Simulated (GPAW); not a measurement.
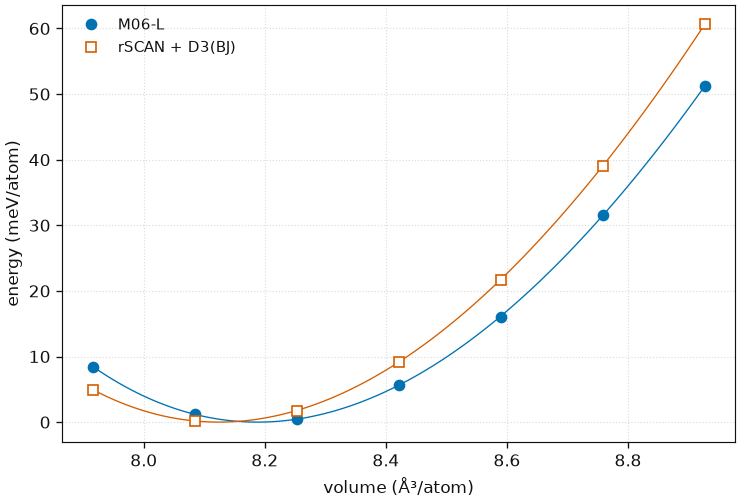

The figure shows the energy against volume, with one curve for each functional, for AlN (space group Fm-3m).

Computed with GPAW 26.7.0: PAW DFT in plane waves, on a grid or in atomic orbitals, no spin polarisation; energies at scaled volumes of the given cell, shape and fractions fixed, counted from the fit's minimum, third-order Birch-Murnaghan fit. All runs: no spin polarisation.

k mesh 11×11×11; occupations Fermi–Dirac; smearing width 0.05 eV; potentials GPAW PAW data sets (gpaw data 1.2.1); wave cutoff 800 eV.

### Order the curves by fitted equilibrium volume, smallest first.

rSCAN + D3(BJ) 8.124, M06-L 8.188 Å³/atom.

Caveats: the fit and the printed pressures don't fully agree, or the minimum lies near the end of the range.

The computed values:

M06-L:
```tsv
volume (Å³/atom)	energy (meV/atom)
7.9161	8.43
8.0846	1.22
8.2530	0.42
8.4214	5.66
8.5898	16.09
8.7583	31.58
8.9267	51.18
```

rSCAN + D3(BJ):
```tsv
volume (Å³/atom)	energy (meV/atom)
7.9161	4.93
8.0846	0.20
8.2530	1.76
8.4214	9.17
8.5898	21.69
8.7583	39.11
8.9267	60.61
```

Wall time of the runs with 2 atoms in the input: rSCAN+D3(BJ) equation of state, 2.3 min; M06-L equation of state, 5.1 min. They ran on one thread of Arm Neoverse V2. This isn't a like-for-like benchmark. The hosts were shared with other jobs, which can slow a run.
